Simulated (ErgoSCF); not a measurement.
# CH3Cl (chloromethane) at BP86/pcseg-1

We compute the energy of CH3Cl (chloromethane). 

The results are computed with ErgoSCF 3.8.

1 further run of the same task is left out (set aside as unsound or not needed).

### 1 The system as given

The species is CH3Cl (5 atoms), meant as a singlet with charge 0. As SMILES, `CCl`. The shape is that of a PBE0-D4/def2-TZVP optimisation.

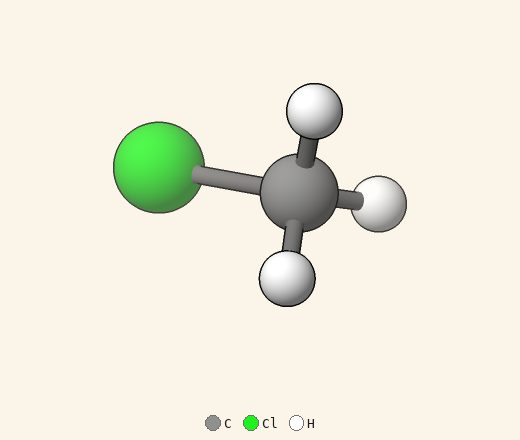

The structure, seen from a chosen angle (carbon grey, chlorine green, hydrogen white).

### 2 The energy at BP86/pcseg-1

run.inp reads:

```
# CH3Cl
set_nthreads("env")
scf.use_diagonalization = 1
scf.max_number_of_iterations = 120
tmpdir = "."
XC.radint = 1e-11
scf.output_mulliken_pop = 1
XC.angint = 41
basis = "pcseg-1"
XC.sparse_mode = 0
molecule_inline
C   -0.22846789   0.01889726   0.09694295
Cl   2.77676357  -0.54953236  -1.27084082
H   -0.53819400  -1.35191007   1.59625166
H   -1.66295899  -0.18349241  -1.36079178
H   -0.25284536   1.92695373   0.86001436
EOF
run "BP86"
```

The basis set pcseg-1 is read from a file made from the Basis Set Exchange's data (not shown).

Started as:

```console
$ ergo run.inp
```

What values should one expect? Wanted: total energy; dipole moment.

**Answer.** As computed:

Level: BP86/pcseg-1.

```
     quantity          value
 total energy  -500.12918 Eh
dipole moment         2.00 D
```

In words: Mulliken charges run from -0.27 on C1 to +0.15 on H4; they depend strongly on the basis. Experiment gives 1.87 D for the dipole moment (NIST CCCBDB), so the computed value is 0.13 D (7 %) too high.

**Sources of the measured values.**

From NIST CCCBDB, for the gas: dipole moment 1.87 D.

The ErgoSCF run behind this (5 atoms in its input) took 9.9 s on one thread of Arm Neoverse N1. The host was shared, so the time is rough.
